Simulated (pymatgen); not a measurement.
# X-ray and neutron powder patterns of ScAl₃C₃

ScAl₃C₃ (space group P6₃/mmc, No. 194), with a = 3.355 Å and c = 16.776 Å. Both patterns were computed from this one structure by kinematic theory, for Cu Kα radiation (1.5418 Å) and neutrons of 2.52 Å (nuclear scattering alone). The axis d doesn’t depend on the wavelength, so lines of the same planes stand at the same place.

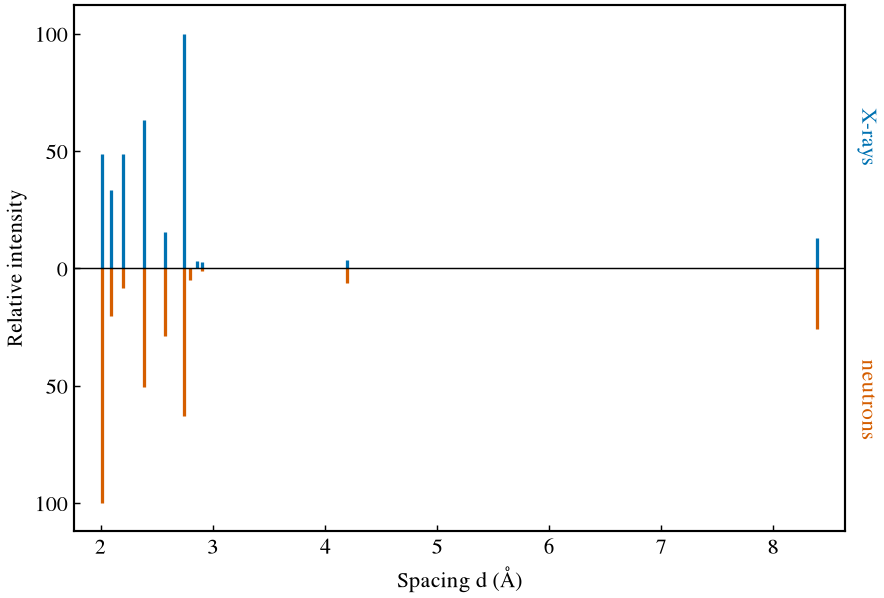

In the range that both cover, (102) (d = 2.745 Å) is the strongest line with X-rays and (106) (d = 2.015 Å) with neutrons. (106) goes from 49 % with X-rays to 100 % with neutrons. (105) goes from 49 % with X-rays to 8 % with neutrons. X-rays scatter from electrons, so Sc with 21 of them outweighs C with 6, and the atoms' scattering falls off towards small d. Neutrons scatter from nuclei, without such a fall-off, and with scattering lengths that have nothing to do with the number of electrons: 12.3 fm for Sc, 3.4 fm for Al and 6.6 fm for C. Both patterns are scaled to their strongest line in the range shown; lines under about 0.5 % are missing.

Wall times of the underlying runs (pymatgen, ScAl3C3), all on 1 thread of Arm Neoverse V2, shared host:

| run | wall time |
| --- | --- |
| X-ray powder pattern | 1.3 s |
| neutron powder pattern | 1.3 s |
